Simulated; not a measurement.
# AlGaAs₂: does the functional matter for S of electrons?

AlGaAs₂ (space group R3m, No. 160), a = 4.008 Å and c = 19.631 Å. The same cell, computed in the unnamed code with PBEsol and r²SCAN; rigid bands, constant relaxation time.

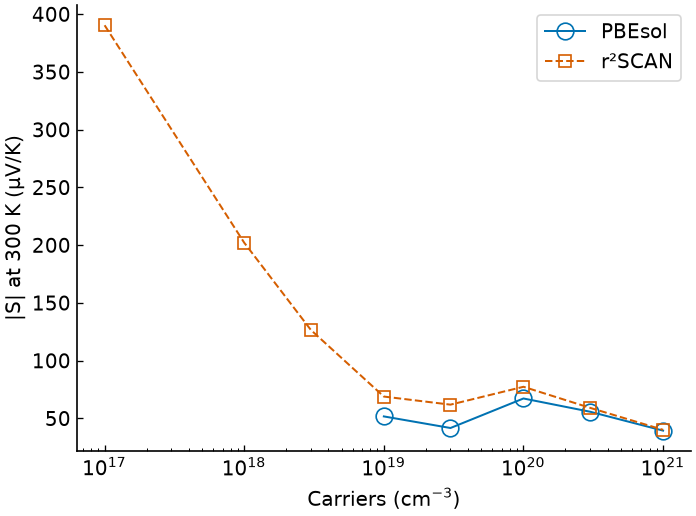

```
functional  gap (eV)  |S| at 10²⁰ cm⁻³ (µV/K)
    PBEsol      0.82                       67
    r²SCAN      1.35                       77
```

At 10²⁰ cm⁻³ |S| of electrons runs from 67 µV/K with PBEsol to 77 µV/K with r²SCAN, so the shape of the band edge depends on the functional. Points that the mesh of k-points doesn't resolve are missing. Spin–orbit coupling is left out. The structure is taken as given: this run doesn't tell whether it is the form that the compound takes at room conditions.

Wall times in the study that this comes from, which may hold more runs than are used here (unnamed code, AlGaAs2, 4 atoms), all on 2 threads of AMD EPYC 9R45 (Zen 5), shared host:

| run | level | k-mesh | cutoff | dense mesh | runs | wall time |
| --- | --- | --- | --- | --- | --- | --- |
| SCF | PBEsol | 6×6×6 | 420 eV | – | 1 | 1.2 s |
| cell relaxation | PBEsol | 9×9×9 | 420 eV | – | 2 | 9.4 to 11 s each |
| SCF, dense-mesh levels and bands, from a saved state | PBEsol | 9×9×9 | 420 eV | 18×18×18 | 1 | 17 s |
| SCF and states at listed k-points, from a saved state | PBEsol | 9×9×9 | 420 eV | – | 1 | 6.7 s |
| SCF | r2SCAN | 9×9×9 | 500 eV | – | 1 | 7.2 s |
| SCF, dense-mesh levels and bands, from a saved state | r2SCAN | 9×9×9 | 500 eV | 18×18×18 | 1 | 28 s |
| SCF and states at listed k-points, from a saved state | r2SCAN | 9×9×9 | 500 eV | – | 1 | 12 s |
